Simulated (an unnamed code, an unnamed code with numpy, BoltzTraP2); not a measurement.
# Band extrema and thermoelectric coefficients of TlBr, part 2 of 3

Wanted: the gap, valleys, effective masses and constant-relaxation-time transport of TlBr.

unnamed code; DFT LDA, scalar-relativistic, plane waves, PAW.

So far, gap on the ground-state mesh (eV): step 2 (a first look on a coarse mesh) 1.95; step 3 (relaxation) 1.49; step 5 (tight relaxation) 1.49. The relaxed cell has a = 6.422 Å (conventional setting).

### Step 6. Band mesh and path

Transport needs the bands over the whole zone. They are solved at fixed density on 18×18×18 points, with empty bands.

input.yaml

```yaml
crystal:
  lattice:
    - [0.0, 3.2108039901, 3.2108039901]
    - [3.2108039901, 0.0, 3.2108039901]
    - [3.2108039901, 3.2108039901, 0.0]
  atoms:
    - { symbol: Tl, position: [0.0, 0.0, 0.0] }
    - { symbol: Br, position: [0.5, 0.5, 0.5] }
kpoints:
  mp_grid: { grid: [8, 8, 8] }
  band_path:
    path:
      - [[0.0, 0.0, 0.0], [0.5, 0.0, 0.5], [0.625, 0.25, 0.625]]
      - [[0.375, 0.375, 0.75], [0.0, 0.0, 0.0], [0.5, 0.5, 0.5], [0.5, 0.25, 0.75], [0.5, 0.0, 0.5]]
    npoints: 8
hamiltonian:
  xc: lda
scf:
  occupations: { method: gaussian, width: 0.01 }
  n_extra_bands: 8
output:
  eigenvalues: true
  boltztrap: { nscf_kmesh: [18, 18, 18] }
checkpoint:
  read: start.run
  write: ck
  compress: false
  write_wavefunctions: false
  write_every: 100000
```

Command:

```
$ dft run input.yaml --threads 2 --pin off --max-ram 5120MiB --backend cpu --events-out ev --progress --plain --runs-dir out
```

Numbers of over 12 decimals in the logs are rounded to 6 here.

Log:

```text
[...]
Crystal: 2 atoms, lattice volume = 66.202 Å³
Basis set: ecut = 420 eV, 1291 PW (Γ)
Bands: 18, of which v1, the nominal top of the filled ones, is band 10 counted from 1 (9 counted from 0)
Symmetry: 48 space group operations
[...]
k-points: 29 of 512
[...]
SCF iter   3: F=-13841.889181 eV  HF=-13841.889181 eV  |F-HF|=1.64e-11  |Δ(HF+E_count)|=  2.73e-11  Δρ=3.93e-7  dr2=3.20e-11  ethr=1.00e-12  ⟨swp⟩=1.0  Hψ=1160  notcnv=0
SCF 1 converged in 3 iterations: F = -13841.889181 eV  dr2 = 3.20e-11
[...]
NSCF: frozen V_eff on 50 k-points
[...]
SCF converged after 3 iterations
Free energy (F): -13841.889181 eV
[...]
Internal energy: -13841.889181 eV  (E = F + TS)
E sigma→0 (E₀):  -13841.889181 eV
Fermi energy:    5.641312 eV
[...]
--- Band table (eV; the first three rows and the last of 29) ---
  k-point 0: bands = [... 6 lower, 0.2698, 2.6892, 2.6892, 2.6892, 11.0824, 11.0824, 11.0824, 12.6046, ... 4 higher]
  k-point 1: bands = [... 6 lower, -0.0173, 2.7209, 2.7209, 3.0398, 9.8451, 10.4837, 10.4837, 12.4300, ... 4 higher]
  k-point 2: bands = [... 6 lower, -0.5393, 2.8022, 2.8022, 3.7531, 8.2303, 9.5397, 9.5397, 12.4240, ... 4 higher]
  k-point 28: bands = [... 6 lower, -0.1299, 1.4780, 1.4780, 3.7873, 8.3906, 9.7247, 9.7247, 13.6589, ... 4 higher]
```

Wall time 3.1 s (2 threads of Intel Xeon Platinum 8488C (Sapphire Rapids), shared host); peak memory 0.42 GiB; 5.9 s of CPU time.

Electronic bands along the path, in eV, zero at the Fermi level of the run; v1 is the highest filled band, c1 the lowest empty one:

```
    point     v3     v2     v1    c1    c2    c3    c4
        Γ  -2.95  -2.95  -2.95  5.44  5.44  5.44  6.96
        X  -4.66  -3.62  -3.62  4.43  4.43  5.23  5.23
        U  -4.38  -3.29  -2.52  3.07  4.19  4.23  6.32
jump to K  -4.38  -3.29  -2.52  3.07  4.19  4.23  6.32
        Γ  -2.95  -2.95  -2.95  5.44  5.44  5.44  6.96
        L  -2.71  -2.71  -0.74  0.74  2.96  2.96  7.92
        W  -4.16  -4.16  -1.85  2.75  4.08  4.08  8.02
        X  -4.66  -3.62  -3.62  4.43  4.43  5.23  5.23
```

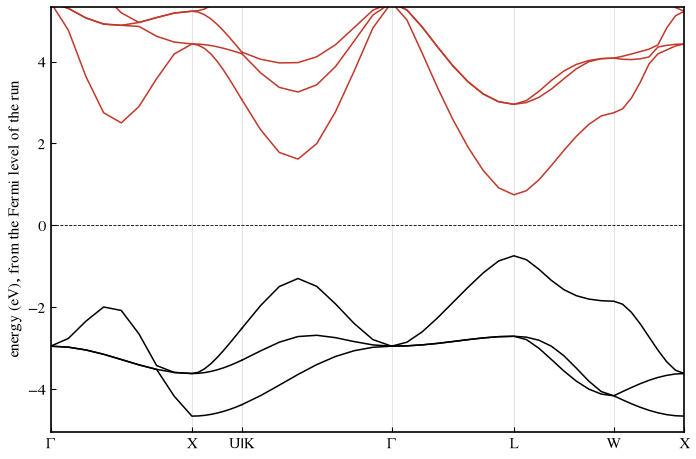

Electronic bands along the path; lines of filled and empty bands in two colours.

On this path the gap is direct, 1.49 eV, with the valence top at L and the conduction bottom at L.

### Step 7. Curvature at the band edges

Central differences along 13 directions give the curvature at each extremum. Two step lengths are used, which the caption names.

input.yaml, the sections that differ from step 6:

```yaml
kpoints:
  mp_grid: { grid: [8, 8, 8] }
output:
  eigenvalues: true
  eigenstates:
    kpoints:
      - [0.0, 0.0, -0.5]
      - [0.0, 0.004088123, -0.495911877]
      - [0.004088123, 0.0, -0.495911877]
      - [0.004088123, 0.004088123, -0.5]
      - [0.002890739, 0.002890739, -0.494218522]
      - [-0.002890739, 0.002890739, -0.5]
      - [0.002890739, 0.005781478, -0.497109261]
      - [-0.002890739, 0.0, -0.497109261]
      [... 98 more points cut here ...]
# crystal, hamiltonian, scf, checkpoint: as in step 6
```

Log:

```text
[...]
Crystal: 2 atoms, lattice volume = 66.202 Å³
Basis set: ecut = 420 eV, 1291 PW (Γ)
Bands: 18, of which v1, the nominal top of the filled ones, is band 10 counted from 1 (9 counted from 0)
Symmetry: 48 space group operations
[...]
k-points: 29 of 512
[...]
SCF iter   3: F=-13841.889181 eV  HF=-13841.889181 eV  |F-HF|=1.64e-11  |Δ(HF+E_count)|=  2.73e-11  Δρ=3.93e-7  dr2=3.20e-11  ethr=1.00e-12  ⟨swp⟩=1.0  Hψ=1160  notcnv=0
SCF 1 converged in 3 iterations: F = -13841.889181 eV  dr2 = 3.20e-11
[...]
SCF converged after 3 iterations
Free energy (F): -13841.889181 eV
[...]
Internal energy: -13841.889181 eV  (E = F + TS)
E sigma→0 (E₀):  -13841.889181 eV
Fermi energy:    5.641312 eV
[...]
--- Band table (eV; the first three rows and the last of 29) ---
  k-point 0: bands = [... 6 lower, 0.2698, 2.6892, 2.6892, 2.6892, 11.0824, 11.0824, 11.0824, 12.6046, ... 4 higher]
  k-point 1: bands = [... 6 lower, -0.0173, 2.7209, 2.7209, 3.0398, 9.8451, 10.4837, 10.4837, 12.4300, ... 4 higher]
  k-point 2: bands = [... 6 lower, -0.5393, 2.8022, 2.8022, 3.7531, 8.2303, 9.5397, 9.5397, 12.4240, ... 4 higher]
  k-point 28: bands = [... 6 lower, -0.1299, 1.4780, 1.4780, 3.7873, 8.3906, 9.7247, 9.7247, 13.6589, ... 4 higher]
```

Run time: 1.9 s. Hardware: 2 threads; peak memory 0.35 GiB.

Numbers from this step:

* gap: 1.490 eV
* least direct gap at the extrema: 1.490 eV

Principal masses from central differences at 0.008 and 0.03 1/Å; none where several bands meet, where no mass tensor could be fitted or where the gap at the point is too small for a parabola. Band extrema:

```
      band  point  k1  k2    k3  valleys in the zone  degeneracy  E - E_VBM (eV)  direct gap there (eV)  m1 (m_e)  m2 (m_e)  m3 (m_e)  DOS mass of one valley (m_e)  conductivity mass (m_e)  non-parabolicity (1/eV)
conduction      L   0   0  -0.5                    4           1            1.49                   1.49     0.234     0.274     0.274                          0.26                    0.259                        -
   valence      L   0   0  -0.5                    4           1               0                   1.49     0.288     0.288     0.308                         0.295                    0.295                        -
```

Cartesian directions of the cell. Directional masses, by row:

```
      band  point  branch from the edge  offset from the edge (eV)  m along 100 (m_e)  m along 010 (m_e)  m along 001 (m_e)  m along 110 (m_e)  m along 101 (m_e)  m along 011 (m_e)  m along 111 (m_e)
conduction      L                     1                          0              0.259              0.259              0.259              0.246              0.274              0.274              0.269
   valence      L                     1                          0              0.295              0.295              0.295              0.301              0.288              0.288               0.29
```

The band alignment (eV, zero at the valence-band maximum):

```
              energy (eV)
conduction L         1.49
   valence L         0.00
```

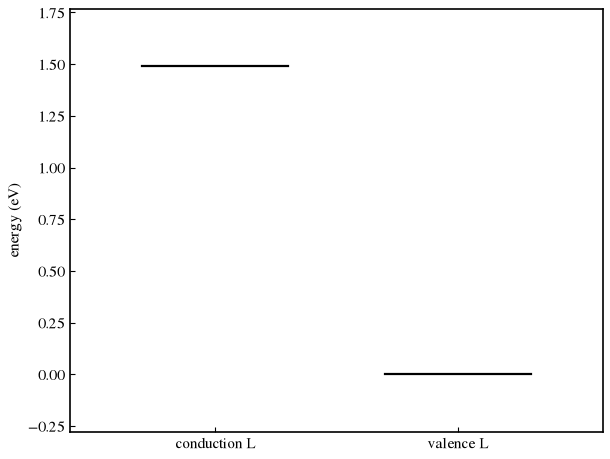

Band alignment.

The refined gap is 1.490 eV, within a few meV of the value on the ground-state mesh. Spin–orbit coupling is left out, and with these heavy atoms it can move the edges and change the masses.

### Step 8. Boltzmann transport at constant relaxation time

Boltzmann transport with one relaxation time: doping only moves the chemical potential, and τ drops out of the Seebeck and Hall coefficients.

This step: DFT LDA, scalar-relativistic, plane waves, PAW (unnamed code with numpy post-processing).

Numbers from this step:

```yaml
hole_density_of_states_mass_at_300_k: 0.784 m_e, all valleys
electron_density_of_states_mass_at_300_k: 0.679 m_e, all valleys; rough where light
gap_used: 1.490 eV
```

Rigid bands, constant relaxation time; rows that the mesh does not resolve are left out; x, y and z agree. Transport, by row, the first 40 of 48 rows:

```
T (K)  doping (cm^-3, + holes)  mu - E_VBM (eV)  S x (uV/K)  sigma/tau x (1/(Ω m s))  kappa_e/tau x (W/(m K s))  S² sigma/tau x (W/(m K² s))  R_H, B along z (cm³/C)  Lorenz number (1e-8 V²/K²)  conductivity mass (m_e)  minority/majority carriers  mean S with tau ~ 1/DOS (uV/K)
  300                 -1.00e21            1.923       -25.8                  7.14e19                    5.19e14                      4.76e10                -0.00571                        2.42                    0.395                    8.70e-35                            -7.9
  300                 -3.00e20            1.706       -48.8                  2.56e19                    1.80e14                      6.10e10                 -0.0203                        2.34                     0.33                    1.30e-30                           -23.9
  300                 -1.00e20            1.596       -91.5                  9.39e18                    6.12e13                      7.87e10                 -0.0619                        2.17                      0.3                    2.70e-28                           -58.3
  300                 -3.00e19            1.528      -165.6                  2.95e18                    1.76e13                      8.10e10                  -0.207                        1.99                    0.286                    1.30e-26                          -122.5
  300                 -1.00e19            1.487      -249.4                  1.00e18                    5.71e12                      6.23e10                  -0.623                         1.9                    0.282                    1.80e-25                          -200.7
  300                 -3.00e18            1.452      -349.1                  3.02e17                    1.69e12                      3.68e10                   -2.08                        1.86                     0.28                    2.40e-24                          -297.7
  300                 -1.00e18            1.422      -442.5                  1.01e17                    5.60e11                      1.98e10                   -6.23                        1.85                    0.279                    2.20e-23                          -390.3
  300                 -1.00e17            1.362      -640.4                  1.01e16                    5.59e10                       4.14e9                   -62.3                        1.85                    0.279                    2.30e-21                          -587.8
  300                  1.00e17           0.1333       658.5                  8.61e15                    4.76e10                       3.73e9                    62.3                        1.84                    0.327                    2.30e-21                           604.8
  300                  1.00e18           0.0734       460.5                  8.60e16                    4.76e11                      1.82e10                    6.23                        1.85                    0.328                    2.20e-23                           407.1
  300                  3.00e18            0.044       366.9                  2.57e17                    1.43e12                      3.47e10                    2.08                        1.86                    0.328                    2.40e-24                           313.8
  300                  1.00e19           0.0094       266.7                  8.52e17                    4.82e12                      6.06e10                   0.623                        1.89                    0.331                    1.90e-25                           215.1
  300                  3.00e19          -0.0284       181.3                  2.50e18                    1.47e13                      8.24e10                   0.207                        1.96                    0.337                    1.50e-26                           133.3
  300                  1.00e20          -0.0889       103.8                  7.88e18                    5.04e13                      8.50e10                  0.0617                        2.13                    0.358                    4.20e-28                            63.9
  300                  3.00e20          -0.1819        57.4                  2.10e19                    1.46e14                      6.92e10                    0.02                        2.31                    0.403                    3.80e-30                            24.3
  300                  1.00e21          -0.3515        33.1                  5.58e19                    4.08e14                      6.09e10                  0.0053                        2.44                    0.505                    1.60e-33                             2.9
  600                 -1.00e21            1.914       -51.7                  7.06e19                    1.00e15                      1.88e11                -0.00569                        2.37                    0.399                    4.50e-18                           -16.9
  600                 -3.00e20            1.693       -94.6                  2.49e19                    3.27e14                      2.23e11                 -0.0203                        2.18                    0.339                    1.10e-15                           -52.2
  600                 -1.00e20            1.573      -159.4                  8.97e18                    1.08e14                      2.28e11                 -0.0617                        2.01                    0.314                    3.30e-14                          -111.2
  600                 -3.00e19            1.484      -249.7                  2.78e18                    3.18e13                      1.74e11                  -0.207                         1.9                    0.304                    6.10e-13                          -197.3
  600                 -1.00e19             1.42      -340.1                  9.38e17                    1.05e13                      1.09e11                  -0.621                        1.86                      0.3                    6.40e-12                          -285.9
  600                 -3.00e18            1.355      -442.3                  2.82e17                    3.14e12                      5.53e10                   -2.07                        1.85                    0.299                    7.50e-11                          -387.4
  600                 -1.00e18            1.297      -536.5                  9.43e16                    1.04e12                      2.71e10                   -6.21                        1.85                    0.299                    6.90e-10                          -481.4
  600                 -1.00e17            1.177      -734.7                  9.43e15                    1.04e11                       5.09e9                   -62.1                        1.84                    0.299                     6.90e-8                          -679.6
  600                  1.00e17           0.3252       756.3                  7.75e15                    8.71e10                       4.44e9                      62                        1.87                    0.363                     6.90e-8                           694.9
  600                  1.00e18           0.2059       558.1                  7.75e16                    8.71e11                      2.41e10                     6.2                        1.87                    0.364                    6.90e-10                           496.7
  600                  3.00e18           0.1485       463.8                  2.32e17                    2.62e12                      4.99e10                    2.07                        1.88                    0.364                    7.60e-11                           402.5
  600                  1.00e19           0.0841       361.4                  7.70e17                    8.73e12                      1.01e11                   0.619                        1.89                    0.366                    6.50e-12                           300.5
  600                  3.00e19           0.0213       270.5                  2.28e18                    2.63e13                      1.67e11                   0.206                        1.92                     0.37                    6.50e-13                           210.4
  600                  1.00e20          -0.0605       178.8                  7.31e18                    8.84e13                      2.34e11                  0.0612                        2.02                    0.386                    4.00e-14                           120.7
  600                  3.00e20          -0.1644       111.8                  2.00e19                    2.63e14                      2.49e11                  0.0198                         2.2                    0.423                    1.80e-15                            55.6
  600                  1.00e21           -0.337        69.2                  5.45e19                    8.04e14                      2.61e11                 0.00524                        2.46                    0.517                    1.90e-17                            10.5
  900                 -1.00e21              1.9       -77.6                  6.92e19                    1.44e15                      4.17e11                -0.00565                        2.31                    0.407                    2.50e-12                           -28.2
  900                 -3.00e20            1.671      -134.3                  2.40e19                    4.54e14                      4.33e11                 -0.0201                         2.1                    0.352                    1.60e-10                           -80.4
  900                 -1.00e20            1.534      -209.2                  8.52e18                    1.51e14                      3.73e11                 -0.0614                        1.97                    0.331                     2.80e-9                          -152.2
  900                 -3.00e19            1.421      -304.8                  2.62e18                    4.49e13                      2.44e11                  -0.206                         1.9                    0.322                     4.00e-8                            -246
  900                 -1.00e19             1.33        -397                  8.81e17                    1.49e13                      1.39e11                  -0.618                        1.88                     0.32                     3.90e-7                          -337.5
  900                 -3.00e18            1.234      -499.8                  2.65e17                    4.47e12                      6.62e10                   -2.06                        1.87                    0.319                     4.50e-6                          -440.1
  900                 -1.00e18            1.149      -594.2                  8.84e16                    1.50e12                      3.12e10                   -6.18                        1.88                    0.319                     4.10e-5                          -534.4
  900                 -1.00e17           0.9699      -785.5                  8.91e15                    2.61e11                       5.50e9                     -61                        3.26                    0.318                      0.0041                          -727.6
```

Mean of the diagonal. The Seebeck coefficient by p-type doping:

```
p-type doping (cm^-3)  300 K (μV/K)  600 K (μV/K)  900 K (μV/K)
               1.0e17           658           756           810
               1.0e18           460           558           622
               3.0e18           367           464           528
               1.0e19           267           361           425
               3.0e19           181           270           333
               1.0e20           104           179           237
               3.0e20          57.4           112           161
               1.0e21          33.1          69.2           105
```

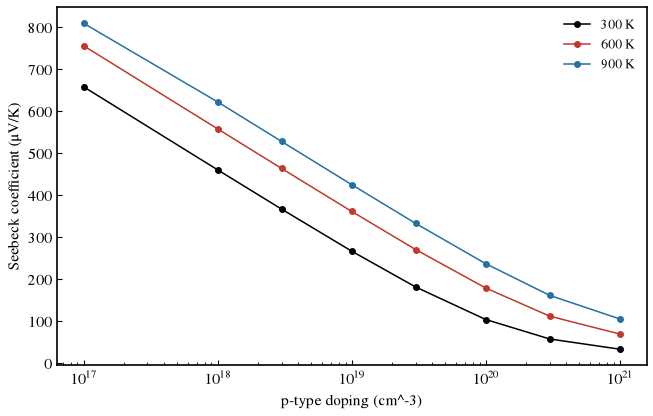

Seebeck coefficient against p-type doping.

The density of states by energy, zero at the valence-band maximum; read off at these points:

```
energy (eV)  density of states (states/eV/cell)
      -1.40                               0.973
      -1.20                                1.58
      -1.08                                2.09
      -1.00                                1.79
      -0.92                                1.69
      -0.80                                1.39
      -0.60                                1.18
      -0.40                               0.454
      -0.20                               0.181
       0.00                               0.009
       0.20                                   0
       0.40                                   0
       0.60                                   0
       0.80                                   0
       1.00                                   0
       1.20                                   0
       1.40                                   0
       1.60                               0.093
       1.80                               0.225
       2.00                               0.373
       2.20                               0.612
       2.40                               0.965
       2.60                               0.993
       2.80                               0.966
       2.96                                1.16
```

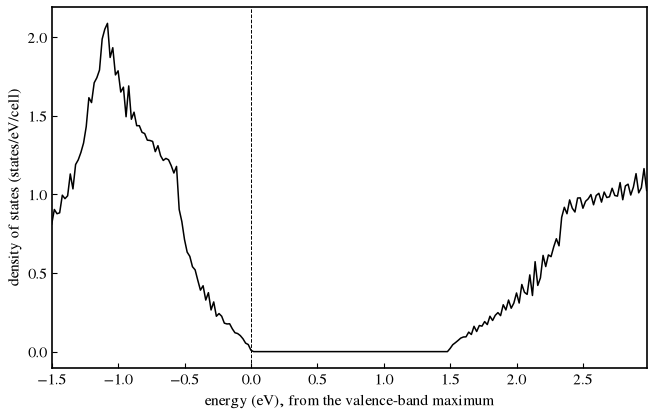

Density of states against energy.

Settings: bands on 18×18×18 points, 1247 star functions (5 a point), sums on 108×108×108; no shift of the gap.

The thermal density-of-states mass of electrons, 0.68 mₑ, agrees with 0.66 mₑ from the curvature and the valley count.

(Continued in part 3 of 3.)

[Launcher and loader lines and one remark on files are left out of these logs.]

[Logs are printed without paths, hosts, clocks, repeated set-up lines and the standing remarks that a program may print on its own settings, such as how far it seeks lower states.]

[Hosts, paths, dates, database ids (printed as entryN), source tags and the programs' standing remarks are cut or masked in the printed files.]
